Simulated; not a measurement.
**B₂Si+ (doublet): wave-function methods side by side, cc-pVDZ**

How much of the correlation energy of B₂Si+ (doublet) does each wave-function method recover here?

Method: cc-pVDZ, core rule «outside noble gas», up to 7 orbitals frozen; program: unnamed code, Gaussian basis.

To be run: UHF; CCSD(T) on ROHF; CCSD(T) on UHF; BCCD(T) on ROHF; CISD as a restricted active space (open shells left free, so some higher excitations enter); CCSDT(Q) on ROHF; CCSDT(Q) on UHF; CASSCF and MRCISD+Q, 9 electrons in 9 orbitals; CASSCF and NEVPT2, 9 electrons in 9 orbitals.

23 further runs of the same task are left out: 12 that didn't finish, 11 set aside as unsound or not needed. Runs told in other sessions of the task aren't counted.

### 1 The geometry

The geometry is a PBE0/def2-TZVP stationary point (not a proven minimum) of the parent state, kept for this charge and spin.

3 atoms, charge 1, spin multiplicity 2.

Atoms are counted from 1 here; the program's logs count them from 0.

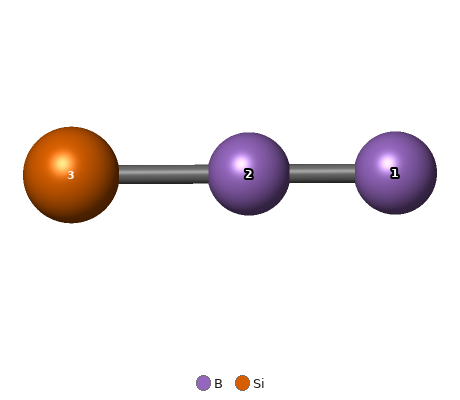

The geometry (boron purple, silicon orange); atoms are numbered from 1 in the order of the file.

In the tables R marks a restricted open-shell determinant and U an unrestricted one; 'frontier' is the active space of 9 electrons in 9 orbitals; energies count from the table's Hartree-Fock row.

### 2 UHF

in.yaml

```yaml
crystal:
  periodic: [false, false, false]
  atoms:
    - {symbol: B, position_ang: [0.000000, 0.000000, -1.652467]}
    - {symbol: B, position_ang: [0.000000, 0.000000, -0.109467]}
    - {symbol: Si, position_ang: [0.000000, 0.000000, 1.761933]}
basis:
  gaussian: {orbitals: cc-pVDZ}
total_charge: 1
magnetization: {spin_polarized: true, initial_magnetization: 1}
hamiltonian: {xc: hf}
output: {orbitals: {seedname: orbitals}}
```

The run is started by

```sh
dft run in.yaml --threads 1 --pin off --events-out ev --progress --plain --max-ram 2393MiB
```

The log of the run (excerpt; [...] marks lines left out):

```text
Functional definition: HF
  name "HF"
  cite "Fock, Z. Phys. 61, 126 (1930) doi:10.1007/BF01340294"
  parent pbe
[...]
451 factors; integrals over basis functions are off by at most 1.3e-3 eV
[...]
mean field -9192.44394156 eV, -337.8160839899 hartree, gradient 8.2e-6 eV, S^2 1.769526; 9 other end points of the search recorded, 0 dependent functions left out
reference -9192.44394156 eV, -337.8160839899 hartree; 12, 11 occupied and 34, 35 virtual orbitals, 451 factors
Total energy: -9192.44394156 eV, -337.8160839899 hartree
```

It took 3.2 s on 1 thread of Arm Neoverse V1, shared host.

From the report: ⟨S²⟩ of the determinant 1.770 (pure doublet: 0.75). The determinant of HF (⟨S²⟩ 1.77) is far from a pure spin state, so its energy mixes those of several spin states; that is harmless only where they are near-degenerate.

### 3 CCSD(T) on ROHF

in.yaml, as its differences from that of step 2:

```diff
@@ -9,4 +9,4 @@
 total_charge: 1
-magnetization: {spin_polarized: true, initial_magnetization: 1}
-hamiltonian: {xc: hf}
-output: {orbitals: {seedname: orbitals}}
+magnetization: {spin_polarized: false, initial_magnetization: 1}
+correlation: {method: ccsd_t, electrons: outside_noble_gas}
+output: {forces: true}
```

Launched as before.

The log of the run (excerpt; [...] marks lines left out):

```text
Functional definition: HF
  name "HF"
  cite "Fock, Z. Phys. 61, 126 (1930) doi:10.1007/BF01340294"
  parent pbe
[...]
451 factors; integrals over basis functions are off by at most 1.3e-3 eV
[...]
mean field -9191.42040605 eV, -337.7784697537 hartree, gradient 7.4e-7 eV, S^2 0.750000; 13 other end points of the search recorded, 0 dependent functions left out
[...]
determinant -9191.42040605 eV, -337.7784697537 hartree, with singles and doubles -9196.89772090 eV, -337.9797573620 hartree
determinant -9190.08885506 eV, -337.7295361576 hartree, with singles and doubles -9196.46245279 eV, -337.9637615540 hartree
determinant -9190.08885506 eV, -337.7295361576 hartree, with singles and doubles -9196.46244989 eV, -337.9637614473 hartree
determinant -9189.84861284 eV, -337.7207074188 hartree, with singles and doubles -9195.42664681 eV, -337.9256963861 hartree
[...]
unrestricted determinant -9192.44394156 eV, -337.8160839899 hartree, S^2 1.7695
7 core orbitals not correlated: weight in the atoms' cores, before any rotation towards them, 1.000 or more for the frozen orbitals, at most 0.000 for the correlated occupied ones
reference -9191.42040605 eV, -337.7784697537 hartree; 5, 4 occupied and 34, 35 virtual orbitals, 451 factors
second order -4.24736356 eV of doubles, -0.02521530 eV of singles
cycle   1  -5.48025645 eV  change    2.3e-6 eV  update   4.3e-6
[...]
cycle   4  -5.48026003 eV  change   -1.4e-6 eV  update   7.2e-7
perturbative correction -0.27447962 eV, -0.0100869398 hartree
[...]
Total energy: -9197.17514569 eV, -337.9899525348 hartree
Atom 0 at     0.000000     0.000000    -1.652467 Å, force    -0.000000     0.000000    -2.707144 eV/Å
Atom 1 at     0.000000     0.000000    -0.109467 Å, force    -0.000000    -0.000000     0.328183 eV/Å
Atom 2 at     0.000000     0.000000     1.761933 Å, force    -0.000000    -0.000000     2.378962 eV/Å
Dipole moment:     0.000000     0.000000    -0.354567 e Å
```

Wall time 17 s (1 thread of Arm Neoverse V1, shared host).

From the report: correlation -5.7547 eV; T1 0.038; largest double amplitude 0.14.

### 4 CCSD(T) on UHF

in.yaml, as its differences from that of step 3:

```diff
@@ -9,3 +9,3 @@
 total_charge: 1
-magnetization: {spin_polarized: false, initial_magnetization: 1}
+magnetization: {spin_polarized: true, initial_magnetization: 1}
 correlation: {method: ccsd_t, electrons: outside_noble_gas}
```

The command is unchanged.

The log of the run (excerpt; [...] marks lines left out):

```text
Functional definition: HF
  name "HF"
  cite "Fock, Z. Phys. 61, 126 (1930) doi:10.1007/BF01340294"
  parent pbe
[...]
451 factors; integrals over basis functions are off by at most 1.3e-3 eV
[...]
mean field -9192.44394156 eV, -337.8160839899 hartree, gradient 6.5e-9 eV, S^2 1.769526; 32 other end points of the search recorded, 0 dependent functions left out
determinant -9192.44394156 eV, -337.8160839899 hartree, with singles and doubles -9197.36834226 eV, -337.9970523779 hartree
determinant -9192.37913227 eV, -337.8137022926 hartree, with singles and doubles -9197.31625415 eV, -337.9951381753 hartree
determinant -9192.36555790 eV, -337.8132034438 hartree, with singles and doubles -9197.33387013 eV, -337.9957855503 hartree
determinant -9191.76552383 eV, -337.7911525981 hartree, with singles and doubles -9196.89126015 eV, -337.9795199338 hartree
[...]
7 core orbitals not correlated: weight in the atoms' cores, before any rotation towards them, 1.000 or more for the frozen orbitals, at most 0.000 for the correlated occupied ones
reference -9192.44394156 eV, -337.8160839899 hartree; 5, 4 occupied and 34, 35 virtual orbitals, 451 factors
second order -3.79124519 eV of doubles, -0.00000000 eV of singles
cycle   1  -4.94814010 eV  change    6.5e-7 eV  update   2.4e-6
[...]
cycle  14  -4.94814035 eV  change  -6.5e-10 eV  update   3.2e-8
perturbative correction -0.25695778 eV, -0.0094430241 hartree
WARN: the results are in doubt because among natural orbitals the method converges to other amplitudes
[...]
Total energy: -9197.64903969 eV, -338.0073678180 hartree
Atom 0 at     0.000000     0.000000    -1.652467 Å, force    -0.000000     0.000000    -2.335925 eV/Å
Atom 1 at     0.000000     0.000000    -0.109467 Å, force     0.000000    -0.000000     0.270311 eV/Å
Atom 2 at     0.000000     0.000000     1.761933 Å, force    -0.000000    -0.000000     2.065614 eV/Å
Dipole moment:     0.000000    -0.000000    -0.323290 e Å
In doubt: among natural orbitals the method converges to other amplitudes
```

It took 24 s on 1 thread of Arm Neoverse V1, shared host.

From the report: ⟨S²⟩ of the determinant 1.770 (pure doublet: 0.75); correlation -5.2051 eV; T1 0.026; largest double amplitude 0.11. The determinant of CCSD(T) (⟨S²⟩ 1.77) is far from a pure spin state, so its energy mixes those of several spin states; high orders of coupled cluster remove much of that, low ones don't. The program marks this result as in doubt; its last lines say why.

### 5 BCCD(T) on ROHF

in.yaml, as its differences from that of step 4:

```diff
@@ -9,4 +9,3 @@
 total_charge: 1
-magnetization: {spin_polarized: true, initial_magnetization: 1}
-correlation: {method: ccsd_t, electrons: outside_noble_gas}
-output: {forces: true}
+magnetization: {spin_polarized: false, initial_magnetization: 1}
+correlation: {method: bccd_t, electrons: outside_noble_gas}
```

Same command.

The log of the run (excerpt; [...] marks lines left out):

```text
Functional definition: HF
  name "HF"
  cite "Fock, Z. Phys. 61, 126 (1930) doi:10.1007/BF01340294"
  parent pbe
[...]
451 factors; integrals over basis functions are off by at most 1.3e-3 eV
[...]
mean field -9191.42040605 eV, -337.7784697537 hartree, gradient 7.4e-7 eV, S^2 0.750000; 13 other end points of the search recorded, 0 dependent functions left out
[...]
determinant -9191.42040605 eV, -337.7784697537 hartree, with singles and doubles -9196.89772090 eV, -337.9797573620 hartree
determinant -9190.08885506 eV, -337.7295361576 hartree, with singles and doubles -9196.46245279 eV, -337.9637615540 hartree
determinant -9190.08885506 eV, -337.7295361576 hartree, with singles and doubles -9196.46244989 eV, -337.9637614473 hartree
determinant -9189.84861284 eV, -337.7207074188 hartree, with singles and doubles -9195.42664681 eV, -337.9256963861 hartree
[...]
determinant -9190.08885506 eV, -337.7295361576 hartree, with singles and doubles -9196.59175126 eV, -337.9685131851 hartree
determinant -9190.08885506 eV, -337.7295361576 hartree, with singles and doubles -9196.46245327 eV, -337.9637615716 hartree
determinant -9190.08885506 eV, -337.7295361576 hartree, with singles and doubles -9196.59174193 eV, -337.9685128422 hartree
unrestricted determinant -9192.44394156 eV, -337.8160839899 hartree, S^2 1.7695
7 core orbitals not correlated: weight in the atoms' cores, before any rotation towards them, 1.000 or more for the frozen orbitals, at most 0.000 for the correlated occupied ones
reference -9191.42040605 eV, -337.7784697537 hartree; 5, 4 occupied and 34, 35 virtual orbitals, 451 factors
second order -4.24736356 eV of doubles, -0.02521530 eV of singles
cycle   1  -5.47933229 eV  change    9.3e-4 eV  update   1.3e-2
[...]
cycle  14  -5.47879248 eV  change    1.8e-6 eV  update   6.2e-6
perturbative correction -0.27650050 eV, -0.0101612061 hartree
Total energy: -9197.17569903 eV, -337.9899728699 hartree
```

Run time: 15 s. Hardware: 1 thread of Arm Neoverse V1, shared host.

From the report: correlation -5.7553 eV; largest double amplitude 0.13.

### 6 CISD as a restricted active space (open shells left free, so some higher excitations enter)

in.yaml, as its differences from that of step 5:

```diff
@@ -10,2 +10,2 @@
 magnetization: {spin_polarized: false, initial_magnetization: 1}
-correlation: {method: bccd_t, electrons: outside_noble_gas}
+correlation: {active_space: {ras: {orbitals: [4, 1, 34], electrons: 9, max_holes: 2, max_particles: 2}, fixed_orbitals: true}}
```

Same command.

The log of the run (excerpt; [...] marks lines left out):

```text
Functional definition: HF
  name "HF"
  cite "Fock, Z. Phys. 61, 126 (1930) doi:10.1007/BF01340294"
  parent pbe
[...]
451 factors; integrals over basis functions are off by at most 1.3e-3 eV
[...]
mean field -9191.42040605 eV, -337.7784697537 hartree, gradient 7.4e-7 eV, S^2 0.750000; 13 other end points of the search recorded, 0 dependent functions left out
reference -9191.42040605 eV, -337.7784697537 hartree; 12, 11 occupied and 34, 35 virtual orbitals, 451 factors
state -9196.38245976 eV, -337.9608218644 hartree
Total energy: -9196.38245976 eV, -337.9608218644 hartree
```

It took 3.2 s on 1 thread of Arm Neoverse V1, shared host.

From the report: 13,611 determinants.

[end of part 1 of 2]
